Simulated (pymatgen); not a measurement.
# Powder pattern of SmRuAsO

SmRuAsO, tetragonal, space group P4/nmm (No. 129), a = 4.118 Å and c = 8.155 Å (computed by DFT). The neutron powder pattern was calculated from the crystal structure from 0° to 60° for neutrons of 1.594 Å (kinematic theory, the nuclei alone scatter, the atoms at rest). Lines under 0.5 % of the strongest are left out.

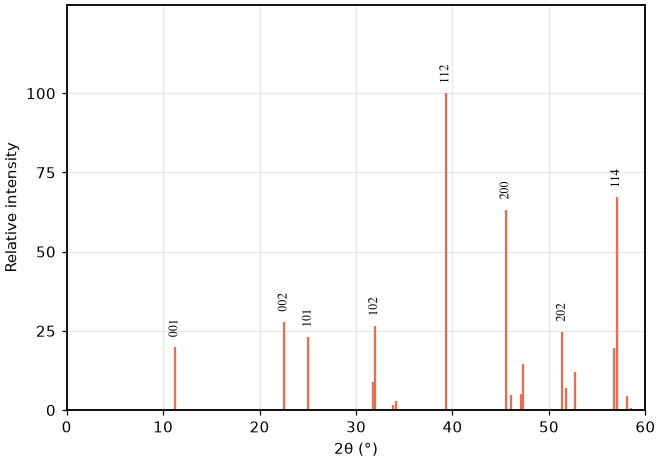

The highest line, (112), stands at 2θ = 39.30° (d = 2.370 Å). The next strongest, (114) at 57.01°, reaches 67 % of it. The lines (001), (002) and (004) are orders of reflection by the same planes, stacked along the long c axis. The first line, (001) at 11.22°, comes from the widest-spaced planes that reflect noticeably, 8.155 Å apart.

The nine strongest lines:

| 2θ (°) | d (Å) | hkl | planes | relative intensity |
| --- | --- | --- | --- | --- |
| 11.22 | 8.155 | 001 | 2 | 20 |
| 22.54 | 4.077 | 002 | 2 | 28 |
| 25.04 | 3.676 | 101 | 8 | 23 |
| 31.93 | 2.898 | 102 | 8 | 27 |
| 39.30 | 2.370 | 112 | 8 | 100 |
| 45.54 | 2.059 | 200 | 4 | 63 |
| 51.39 | 1.838 | 202 | 8 | 25 |
| 56.70 | 1.679 | 212 | 16 | 20 |
| 57.01 | 1.670 | 114 | 8 | 67 |

Measured cost: 1.3 s on 1 thread of Arm Neoverse V2, shared host (pymatgen, neutron powder pattern, SmAsRuO).
